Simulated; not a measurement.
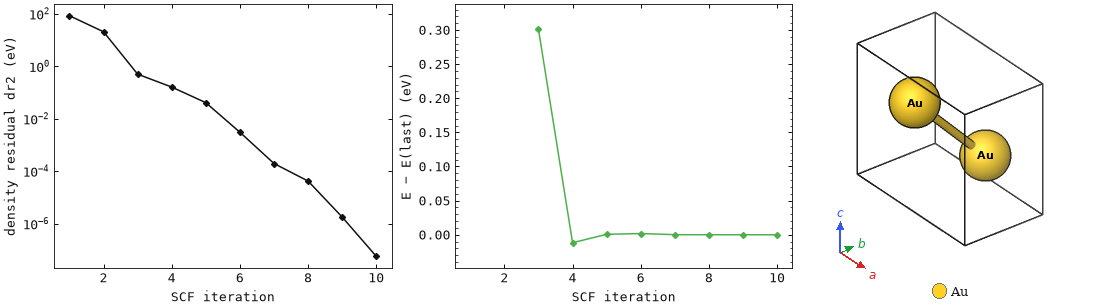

Beside the plot: the structure in its conventional cell.

The plot shows the SCF iterations of a calculation: density residual dr2, Harris–Foulkes energy less its last value. The starting density is a sum of atomic densities corrected by a trained network. The first two energies lie far off the scale and aren't drawn.

Au (2 atoms in the cell, total charge +6), run with an electronic-structure code.

```
crystal:
  lattice:
    - [2.8999984104, 0.0, 0.0]
    - [-1.4499992052, 2.5114722944, 0.0]
    - [0.0, 0.0, 4.88]
  atoms:
    - { symbol: Au, position: [0.3717938741, 0.6948217366, 0.75] }
    - { symbol: Au, position: [0.6666666667, 0.3333333333, 0.25] }
basis:
  ecutwfc: 420
kpoints:
  mp_grid: { grid: [18, 18, 10] }
hamiltonian:
  xc: pbe
scf:
  occupations: { method: gaussian, width: 0.15 }
  max_iter: 100
output:
  forces: true
  eigenvalues: true
  stress: true
total_charge: 6
```

Launched with:
```bash
dft run input.yaml --threads 1 --pin off --max-ram 2560MiB --backend cpu --events-out ev --progress --plain --runs-dir out
```

Did the calculation converge?

Answer. Converged, in 10 iterations. The residual falls at every step.

What is the residual at the start and at the end?

Answer. It starts near 80 and ends near 6 × 10⁻⁸ eV.

Is anything amiss with this input?

Answer. The input holds a fault (a charge that the system can't hold). The SCF closed all the same, which doesn't make the results meaningful for the real system.

The run behind this (2 atoms in its input) took 18 s of wall time on one thread of AMD EPYC 9R45 (Zen 5), with a peak memory of 1.1 GiB. The host was shared, and the program was a development build.
